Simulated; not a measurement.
# Bilayer T-TaSe2: surface electronic structure, part 3 of 3

How far below the vacuum do the levels of bilayer T-TaSe2 lie, and where along the normal do they sit? The plain 1×1 cell leaves out the charge-density wave that the real sheet forms.

DFT, PBEsol, plane-wave PAW, default files, scalar-relativistic (the session's first sound run).

So far, work function, upper face (eV): step 3 (relaxation) 4.71.

## Step 4: Bands by layer (continued)

How the area divides among the shells (%):

| shell | 21.2 eV | 150 eV | 600 eV | 1486.7 eV | 8047.8 eV |
| --- | --- | --- | --- | --- | --- |
| Se 4s | 0.0 | 39.6 | 26.0 | 26.4 | 47.3 |
| Se 4p | 48.4 | 49.8 | 48.2 | 39.9 | 25.2 |
| Ta 6s | 0.0 | 0.9 | 0.8 | 0.9 | 2.7 |
| Ta 5d | 51.4 | 9.5 | 24.9 | 32.5 | 24.4 |

Cross sections used, in Mb an electron:

| shell | 21.2 eV | 150 eV | 600 eV | 1486.7 eV | 8047.8 eV |
| --- | --- | --- | --- | --- | --- |
| Se 4s | - | 0.040 | 0.0052 | 0.0011 | 3.3e-5 |
| Se 4p | 2.0 | 0.021 | 0.0041 | 6.9e-4 | 7.5e-6 |
| Ta 6s | 0.025 | 0.0056 | 9.1e-4 | 2.3e-4 | 1.1e-5 |
| Ta 5d | 5.2 | 0.0093 | 0.0046 | 0.0012 | 1.6e-5 |

Regions along c: top from 14.5 to 21.0 Å, middle from 10.1 to 14.5 Å.

States with weight above 0.08 nearest the zero at K of the zone, within the window kept, -6.7 to 3.8 eV (levels that the program groups as degenerate share a row):

| E (eV) | weight, total | weight, top | weight, middle |
| --- | --- | --- | --- |
| -4.80 | 1.00 | 0.15 | 0.70 |
| -3.90 | 2.00 | 0.59 | 0.81 |
| -3.34 | 1.00 | 0.49 | 0.02 |
| -3.32 | 1.00 | 0.49 | 0.03 |
| -2.90 | 2.00 | 0.45 | 1.09 |
| 1.14 | 1.00 | 0.35 | 0.30 |
| 1.46 | 2.00 | 0.86 | 0.28 |
| 1.56 | 2.00 | 0.87 | 0.25 |
| 1.76 | 1.00 | 0.40 | 0.20 |
| 3.69 | 1.00 | 0.36 | 0.28 |

States with weight above 0.08 nearest the zero at Γ of the zone, within the window kept, -6.7 to 3.8 eV (levels that the program groups as degenerate share a row):

| E (eV) | weight, total | weight, top | weight, middle |
| --- | --- | --- | --- |
| -3.12 | 1.00 | 0.32 | 0.36 |
| -3.07 | 2.00 | 0.74 | 0.52 |
| -3.03 | 2.00 | 0.76 | 0.47 |
| -1.68 | 1.00 | 0.35 | 0.29 |
| -0.06 | 2.00 | 0.51 | 0.97 |
| -0.02 | 1.00 | 0.38 | 0.24 |
| 0.11 | 2.00 | 0.59 | 0.82 |
| 0.25 | 2.00 | 0.89 | 0.23 |
| 0.27 | 2.00 | 0.82 | 0.36 |
| 0.59 | 1.00 | 0.28 | 0.44 |

States with weight above 0.08 nearest the zero at M of the zone, within the window kept, -6.7 to 3.8 eV (levels that the program groups as degenerate share a row):

| E (eV) | weight, total | weight, top | weight, middle |
| --- | --- | --- | --- |
| -2.68 | 1.00 | 0.28 | 0.44 |
| -2.54 | 1.00 | 0.35 | 0.30 |
| -1.56 | 1.00 | 0.30 | 0.39 |
| -1.30 | 1.00 | 0.39 | 0.21 |
| -1.28 | 1.00 | 0.28 | 0.44 |
| -1.00 | 1.00 | 0.36 | 0.28 |
| 2.40 | 1.00 | 0.48 | 0.03 |
| 2.40 | 1.00 | 0.48 | 0.03 |
| 2.86 | 1.00 | 0.42 | 0.16 |
| 2.97 | 1.00 | 0.46 | 0.09 |

The largest force component on a free atom is 0.145 eV/Å. The relaxation held a dispersion term that this run leaves out, so the two needn't agree; the term doesn't enter the levels. The work function differs by 0.06 eV from that of the relaxation's coarser mesh, a measure of the mesh error. At the Fermi level the DOS is 3.40 states/eV a cell, and on the broadened curves Ta 5d holds 66 % of the total there.

## Step 5: With spin–orbit coupling

This step: DFT, PBEsol, plane-wave PAW, default files, with spin-orbit coupling.

Spin–orbit coupling splits and shifts levels of heavy atoms, so the bands are solved again with spinors.

Contents of input.yaml:

```yaml
crystal:
  lattice:
    - [3.4370000001, 0.0, 0.0]
    - [-1.7185000001, 2.9765293129, 0.0]
    - [0.0, 0.0, 24.605]
  atoms:
    - { symbol: Se, position: [0.0, 0.0, 0.6907966309] }
    - { symbol: Ta, position: [0.3333333333, 0.6666666667, 0.623430023] }
    - { symbol: Se, position: [0.6666666667, 0.3333333333, 0.5564062741] }
    - { symbol: Se, position: [0.3333333333, 0.6666666667, 0.4435937259] }
    - { symbol: Ta, position: [0.6666666667, 0.3333333333, 0.376569977] }
    - { symbol: Se, position: [0.0, 0.0, 0.3092033691] }
kpoints:
  mp_grid: { grid: [12, 12, 1] }
  band_path:
    path:
      - [0.3333333333333, 0.3333333333333, 0.0]
      - [0.0, 0.0, 0.0]
      - [0.5, 0.0, 0.0]
      - [0.3333333333333, 0.3333333333333, 0.0]
    npoints: 20
scf:
  occupations: { method: fermi_dirac, width: 0.02 }
  n_extra_bands: 18
hamiltonian:
  xc: pbesol
  pseudopotentials: { kind: paw_fr }
output:
  forces: true
  write_potential: true
  volumetric_format: []
  fatbands: true
magnetization:
  noncollinear: true
  spin_orbit: true
```

Started as:

```console
> dft run input.yaml --threads 2 --pin off --max-ram 6144MiB --backend cpu --events-out ev --progress --plain --runs-dir out
```

Numbers of over 12 decimals in the logs are rounded to 6 here.

Output:

```text
[...]
non-collinear run that drives no moment, with spin-orbit: no starting moment large enough to seed its density (crystal.atoms[].spin), no starting occupations that ask for one, no magnetisation constraint and no magnetic field, so the semilocal B_xc is pinned to zero
Crystal: 6 atoms, lattice volume = 251.717 Å³
Basis set: ecut = 420 eV, 4871 PW (Γ), exchange–correlation on 48×48×360 points (8 copies of the dense FFT grid, shifted against one another)
Bands: 108, of which v1, the nominal top of the filled ones, is band 90 counted from 1 (89 counted from 0)
Symmetry: 12 space group operations + 12 with time reversal
[...]
k-points: 19 of 144
Projection manifold: j_resolved (fully-relativistic pseudo-atomic orbitals)
[...]
SCF iter   1: F=—  HF=-41360.048473 eV  |F-HF|=—  |Δ(HF+E_count)|=         —  Δρ=2.50e-2  dr2=1.95e0  dr2_m=0.00e0 (ungated)  ethr=2.16e-3  |M|=0.00e0 ∫|m|=0.00e0 μB  |m|>n=0.0e0 m-floor=0.0e0 τ_xc=0.0e0  β_m=1.00  ⟨swp⟩=1.6  Hψ=6247  notcnv=0
[...]
spin=Noncollinear: LDOS preconditioning applied to the charge; magnetization (m_x, m_y, m_z) channels mix plain (no charge-response kernel on spin).
SCF iter   2: F=—  HF=-41359.666400 eV  |F-HF|=—  |Δ(HF+E_count)|=   3.82e-1  Δρ=1.28e-2  dr2=7.11e-1  dr2_m=0.00e0 (ungated)  ethr=2.16e-3  |M|=0.00e0 ∫|m|=0.00e0 μB  |m|>n=0.0e0 m-floor=0.0e0 τ_xc=0.0e0  β_m=0.85  ⟨swp⟩=5.0  Hψ=2368  notcnv=0  defer=4
[...]
SCF iter   8: F=-41359.440343 eV  HF=-41359.440343 eV  |F-HF|=9.07e-8  |Δ(HF+E_count)|=   1.04e-6  Δρ=3.79e-6  dr2=4.58e-8  dr2_m=0.00e0 (ungated)  ethr=1.11e-10  |M|=0.00e0 ∫|m|=0.00e0 μB  |m|>n=0.0e0 m-floor=0.0e0 τ_xc=0.0e0  ⟨swp⟩=18.3  Hψ=8521  notcnv=0
SCF 1 converged in 8 iterations: F = -41359.440343 eV  dr2 = 4.58e-8
[...]
WARN: The input density's exchange-correlation potential varies sharply where the density is thin. Do not read a vacuum level from v_tot or v_xc, or from such a field of the output density. On a cell that repeats whose density bears no net charge and no dipole along the vacuum's axis use v_es (v_loc + v_h of the components); under efield.dipole_correction with no amplitude use v_es + v_field, which holds any external [...]
SCF converged after 8 iterations
Magnetization: |M| = 0.0000 μB,  M = (+0.0000, +0.0000, +0.0000) μB
Absolute magnetization: 0.0000 μB (∫|m|)
  site 0: m = (+0.0000, +0.0000, +0.0000) μB, |m| = 0.0000 μB  (R = 1.07 Å)
  site 1: m = (+0.0000, +0.0000, +0.0000) μB, |m| = 0.0000 μB  (R = 1.06 Å)
  site 2: m = (+0.0000, +0.0000, +0.0000) μB, |m| = 0.0000 μB  (R = 1.06 Å)
  site 3: m = (+0.0000, +0.0000, +0.0000) μB, |m| = 0.0000 μB  (R = 1.06 Å)
  site 4: m = (+0.0000, +0.0000, +0.0000) μB, |m| = 0.0000 μB  (R = 1.06 Å)
  site 5: m = (+0.0000, +0.0000, +0.0000) μB, |m| = 0.0000 μB  (R = 1.07 Å)
Free energy (F): -41359.440343 eV
[...]
Internal energy: -41359.436099 eV  (E = F + TS)
E sigma→0 (E₀):  -41359.438221 eV
Entropy (-TS):   -0.004244 eV (-0.707 meV/atom)
Fermi energy:    3.828650 eV
[...]
--- Forces (eV/Å), atoms counted from 1 ---
  atom   1  Se    -0.00000000     0.00000000     0.01629486
  atom   2  Ta     0.00000000    -0.00000000     0.10534189
  atom   3  Se     0.00000000     0.00000000     0.15192636
  atom   4  Se     0.00000000     0.00000000    -0.15192636
  atom   5  Ta    -0.00000000     0.00000000    -0.10534189
  atom   6  Se     0.00000000    -0.00000000    -0.01629486
  max |Σ_I F_I| component: 1.39e-17 eV/Å
--- Band table (eV; the first three rows and the last of 19) ---
  k-point 0: bands = [... 86 lower, 3.9429, 3.9429, 4.0030, 4.0030, 4.0939, 4.0939, 4.1104, 4.1104, ... 14 higher]
  k-point 1: bands = [... 86 lower, 3.3366, 3.3366, 3.8457, 3.8457, 4.1007, 4.1007, 4.5280, 4.5280, ... 14 higher]
  k-point 2: bands = [... 86 lower, 2.8063, 2.8063, 3.6319, 3.6319, 3.8138, 3.8138, 4.8250, 4.8250, ... 14 higher]
  k-point 18: bands = [... 86 lower, 0.9371, 0.9371, 4.9262, 4.9262, 5.1833, 5.1833, 5.2402, 5.2402, ... 14 higher]
```

Elapsed: 5.6 min, on 2 threads of Arm Neoverse V2, shared host; peak memory 2 GiB.

Numbers from this step:

| Quantity | Value |
| --- | --- |
| free energy | -41359.4403 eV |
| energy at zero smearing | -41359.4382 eV |
| smearing term TS | 0.004244 eV |
| Fermi energy | 3.829 eV |
| work function, upper face | 4.752 eV |
| work function, lower face | 4.752 eV |

Electronic bands along the path, in eV, zero at the Fermi level; # counts the bands kept:

| point | #17 | #18 | #19 | #20 | #21 | #22 | #23 | #24 |
| --- | --- | --- | --- | --- | --- | --- | --- | --- |
| K | -2.94 | -2.94 | -2.89 | -2.89 | 1.10 | 1.10 | 1.35 | 1.35 |
| Γ | -0.07 | -0.07 | 0.11 | 0.11 | 0.17 | 0.17 | 0.27 | 0.27 |
| M | -1.53 | -1.53 | -1.31 | -1.31 | -1.26 | -1.26 | -0.99 | -0.99 |
| K | -2.94 | -2.94 | -2.89 | -2.89 | 1.10 | 1.10 | 1.35 | 1.35 |

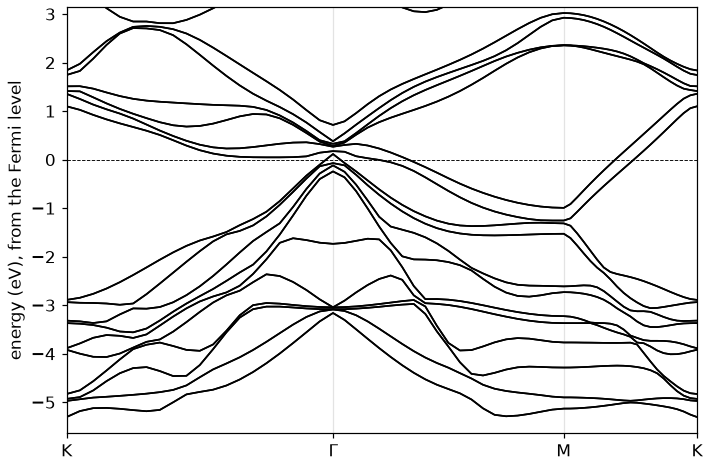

Electronic bands along the path.

The two runs compared:

| quantity | this run | base run | difference |
| --- | --- | --- | --- |
| work function, upper face (eV) | 4.7521 | 4.7671 | -0.0150 |
| work function, lower face (eV) | 4.7521 | 4.7671 | -0.0150 |

Of the bands kept, 6 cross the Fermi level on this path (spinor bands, one electron each).

## Step 6: Constant-energy maps

This step: DFT, PBEsol, plane-wave PAW, default files, scalar-relativistic.

Analysers record intensity over the zone at fixed energy, so the same weights are taken on a square grid of wave vectors.

Contents of input.yaml:

```yaml
crystal:
  lattice:
    - [3.4370000001, 0.0, 0.0]
    - [-1.7185000001, 2.9765293129, 0.0]
    - [0.0, 0.0, 24.605]
  atoms:
    - { symbol: Se, position: [0.0, 0.0, 0.6907966309] }
    - { symbol: Ta, position: [0.3333333333, 0.6666666667, 0.623430023] }
    - { symbol: Se, position: [0.6666666667, 0.3333333333, 0.5564062741] }
    - { symbol: Se, position: [0.3333333333, 0.6666666667, 0.4435937259] }
    - { symbol: Ta, position: [0.6666666667, 0.3333333333, 0.376569977] }
    - { symbol: Se, position: [0.0, 0.0, 0.3092033691] }
kpoints:
  mp_grid: { grid: [12, 12, 1] }
scf:
  occupations: { method: fermi_dirac, width: 0.02 }
  n_extra_bands: 9
hamiltonian:
  xc: pbesol
  pseudopotentials: { kind: paw }
output:
  forces: true
  write_potential: true
  volumetric_format: []
  eigenstates:
    kpoints:
      - [0.2839567, -0.2620901, 0.0]
      - [0.3436269, -0.2919252, 0.0]
      - [0.4032972, -0.3217603, 0.0]
      - [0.4629675, -0.3515955, 0.0]
      - [-0.4773622, -0.3814306, 0.0]
      - [-0.4176919, -0.4112657, 0.0]
      # [... 162 more points ...]
      - [-0.0596703, 0.0298351, 0.0]
      - [0.0, 0.0, 0.0]
    e_range: [-3.0, 1.5]
    unfold:
      supercell_matrix: [[1, 0, 0], [0, 1, 0], [0, 0, 1]]
      layers:
        axis: 3
        edges: [0.146635, 0.410082, 0.410182, 0.589818, 0.589918, 0.853364]
```

Output:

```text
[...]
Crystal: 6 atoms, lattice volume = 251.717 Å³
Basis set: ecut = 420 eV, 4871 PW (Γ), exchange–correlation on 48×48×360 points (8 copies of the dense FFT grid, shifted against one another)
Bands: 54, of which v1, the nominal top of the filled ones, is band 45 counted from 1 (44 counted from 0)
Symmetry: 12 space group operations
[...]
k-points: 19 of 144
[...]
SCF iter   1: F=—  HF=-41314.593090 eV  |F-HF|=—  |Δ(HF+E_count)|=         —  Δρ=2.34e-3  dr2=2.38e-2  ethr=1.77e-3  ⟨swp⟩=8.1  Hψ=3949  notcnv=0  defer=2
[...]
SCF iter   7: F=-41314.587898 eV  HF=-41314.587898 eV  |F-HF|=1.48e-8  |Δ(HF+E_count)|=   1.74e-7  Δρ=1.23e-6  dr2=5.22e-9  ethr=1.11e-10  ⟨swp⟩=17.4  Hψ=7815  notcnv=0
SCF 1 converged in 7 iterations: F = -41314.587898 eV  dr2 = 5.22e-9
[...]
SCF converged after 7 iterations
Free energy (F): -41314.587898 eV
[...]
Internal energy: -41314.583548 eV  (E = F + TS)
E sigma→0 (E₀):  -41314.585723 eV
Entropy (-TS):   -0.004350 eV (-0.725 meV/atom)
Fermi energy:    3.817818 eV
[...]
--- Forces (eV/Å), atoms counted from 1 ---
  atom   1  Se    -0.00000000    -0.00000000     0.02048931
  atom   2  Ta     0.00000000    -0.00000000     0.10540980
  atom   3  Se     0.00000000    -0.00000000     0.14509337
  atom   4  Se    -0.00000000     0.00000000    -0.14509337
  atom   5  Ta     0.00000000     0.00000000    -0.10540980
  atom   6  Se     0.00000000     0.00000000    -0.02048931
  max |Σ_I F_I| component: 1.04e-17 eV/Å
--- Band table (eV; the first three rows and the last of 19) ---
  k-point 0: bands = [... 41 lower, 3.7632, 3.8007, 3.9271, 3.9271, 4.0671, 4.0671, 4.0860, 4.0860, ... 5 higher]
  k-point 1: bands = [... 41 lower, 2.8653, 3.1898, 3.3161, 3.8261, 4.0892, 4.5328, 4.6104, 4.7125, ... 5 higher]
  k-point 2: bands = [... 41 lower, 2.3895, 2.6217, 2.7586, 3.6155, 3.8000, 4.8172, 5.1341, 5.2720, ... 5 higher]
  k-point 18: bands = [... 41 lower, 0.4935, 0.9158, 0.9158, 4.9591, 5.2755, 5.2755, 5.3773, 5.3773, ... 5 higher]
```

It took 45 s on 2 threads; peak memory 1.2 GiB; 89 s of CPU time.

Numbers from this step:

- free energy: -41314.5879 eV
- energy at zero smearing: -41314.5857 eV
- smearing term TS: 0.004350 eV
- Fermi energy: 3.818 eV
- work function, upper face: 4.767 eV
- work function, lower face: 4.767 eV

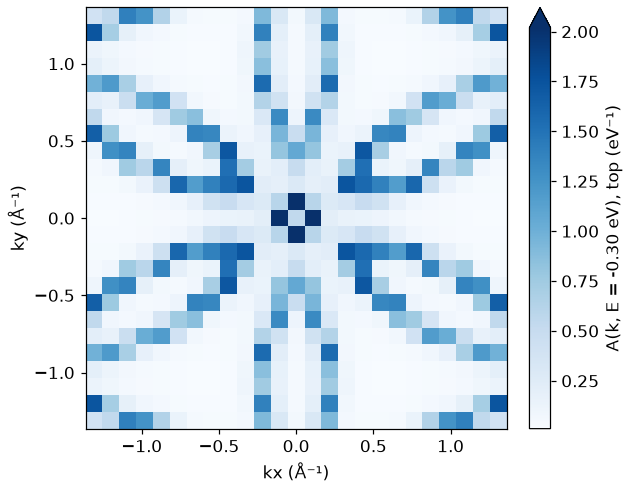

A(k, E = -0.30 eV), top over kx and ky. Zero: Fermi level; centre [0, 0, 0]; axes [1, 0, 0], [0, 1, 0].

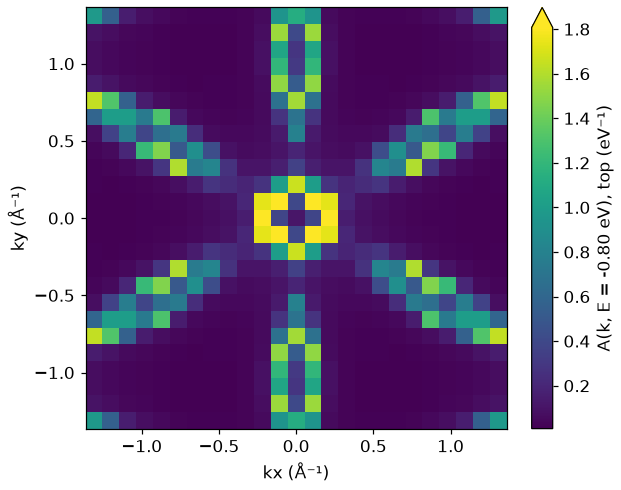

A(k, E = -0.80 eV), top over kx and ky. Zero: Fermi level; centre [0, 0, 0]; axes [1, 0, 0], [0, 1, 0].

Levels are drawn here with a half width of 0.08 eV, so heights of A(k,E) don't compare between steps with other widths.

In the map at -0.30 eV the intensity peaks 0.11 Å⁻¹ from the map's centre (the map runs past the first zone), and 21 % of the points pass 30 % of that peak; the grid step of 0.11 Å⁻¹ is coarse against sharp contours.

## Step 7: Other settings: basis.ecutrho_ratio = 8

This step: DFT, PBEsol, plane-wave PAW, default files, scalar-relativistic; changed: basis.ecutrho_ratio = 8.

Some settings are changed to see whether the read-outs move.

input.yaml, the sections that differ from step 6:

```yaml
output:
  forces: true
  write_potential: true
  volumetric_format: []
  dos:
    projected: true
    de: 0.05
    e_range: [-30, 12]
    method: { smearing: { sigma: 0.12, scheme: gaussian } }
basis:
  ecutrho_ratio: 8
# crystal, kpoints, scf, hamiltonian: as in step 6
```

Output:

```text
[...]
Crystal: 6 atoms, lattice volume = 251.717 Å³
Basis set: ecut = 420 eV, 4871 PW (Γ), exchange–correlation on 72×72×480 points (8 copies of the dense FFT grid, shifted against one another)
Bands: 54, of which v1, the nominal top of the filled ones, is band 45 counted from 1 (44 counted from 0)
Symmetry: 12 space group operations
[...]
k-points: 19 of 144
[...]
SCF iter   1: F=—  HF=-41314.593861 eV  |F-HF|=—  |Δ(HF+E_count)|=         —  Δρ=2.36e-3  dr2=2.38e-2  ethr=1.77e-3  ⟨swp⟩=8.1  Hψ=3962  notcnv=0  defer=3
[...]
SCF iter   7: F=-41314.587845 eV  HF=-41314.587845 eV  |F-HF|=7.49e-9  |Δ(HF+E_count)|=   7.02e-8  Δρ=1.15e-6  dr2=3.48e-9  ethr=1.11e-10  ⟨swp⟩=16.9  Hψ=7849  notcnv=0
SCF 1 converged in 7 iterations: F = -41314.587845 eV  dr2 = 3.48e-9
[...]
SCF converged after 7 iterations
Free energy (F): -41314.587845 eV
[...]
Internal energy: -41314.583495 eV  (E = F + TS)
E sigma→0 (E₀):  -41314.585670 eV
Entropy (-TS):   -0.004350 eV (-0.725 meV/atom)
Fermi energy:    3.817810 eV
[...]
--- Forces (eV/Å), atoms counted from 1 ---
  atom   1  Se    -0.00000000    -0.00000000     0.02048168
  atom   2  Ta     0.00000000    -0.00000000     0.10541059
  atom   3  Se     0.00000000    -0.00000000     0.14509518
  atom   4  Se    -0.00000000     0.00000000    -0.14509518
  atom   5  Ta    -0.00000000     0.00000000    -0.10541059
  atom   6  Se     0.00000000     0.00000000    -0.02048168
  max |Σ_I F_I| component: 1.04e-17 eV/Å
--- Band table (eV; the first three rows and the last of 19) ---
  k-point 0: bands = [... 41 lower, 3.7631, 3.8007, 3.9271, 3.9271, 4.0671, 4.0671, 4.0860, 4.0860, ... 5 higher]
  k-point 1: bands = [... 41 lower, 2.8653, 3.1898, 3.3161, 3.8261, 4.0892, 4.5328, 4.6104, 4.7125, ... 5 higher]
  k-point 2: bands = [... 41 lower, 2.3895, 2.6216, 2.7586, 3.6155, 3.7999, 4.8172, 5.1341, 5.2720, ... 5 higher]
  k-point 18: bands = [... 41 lower, 0.4935, 0.9158, 0.9158, 4.9591, 5.2755, 5.2755, 5.3773, 5.3773, ... 5 higher]
```

Wall time 7.6 s (2 threads); peak memory 0.78 GiB; 14 s of CPU time.

This step gave:

```
free energy : -41314.5878 eV
```

The work function move by 0.00 eV at most against the base run, so this change doesn't matter for them.

## Step 8: Outcome

| Quantity | Value |
| --- | --- |
| work function | 4.77 eV |

In words: The Fermi level of bilayer T-TaSe2 lies 4.77 eV below the vacuum. At 21.2 eV the valence spectrum has its highest listed peaks within 10.8 eV at 2.4 eV (Se 4p), 3.0 eV (Ta 5d), 3.7 eV (Ta 5d), 4.3 eV (Ta 5d) and 5.2 eV (Se 4p). At 1486.7 eV the valence spectrum has its highest listed peaks within 13 eV at 2.4 eV (Se 4p), 3.0 eV (mixed, Se 4p leading), 3.7 eV (Se 4p), 4.3 eV (Se 4p) and 5.2 eV (Se 4p), and the deeper Se 4s line at 13.2 eV is higher still. The shell named is the one with most of the intensity, cross sections included, not always the one with most states there. In the main run, from 1486.7 eV towards hard X-rays the Se 4s share grows by 21 points, as its cross section falls more slowly with photon energy than those of the shells it gains on. With spin-orbit coupling on, the work function stays within 0.02 eV. This material forms a charge-density wave below an ordering temperature, which the 1×1 cell can't hold. The in-plane lattice is the parent's, not this functional's own. Small or evenly spaced maxima in the DOS and spectra can be ripples of the k-mesh.

[Logs are printed without paths, hosts, clocks, repeated set-up lines and the standing remarks that a program may print on its own settings, such as how far it seeks lower states.]

[Hosts, paths, dates, database ids (printed as entryN), source tags and the programs' standing remarks are cut or masked in the printed files.]

[Maps of the electrostatic potential energy from the program leave out the sawtooth potential of an applied field or a dipole correction, so their vacuum need not be flat; work functions include it.]
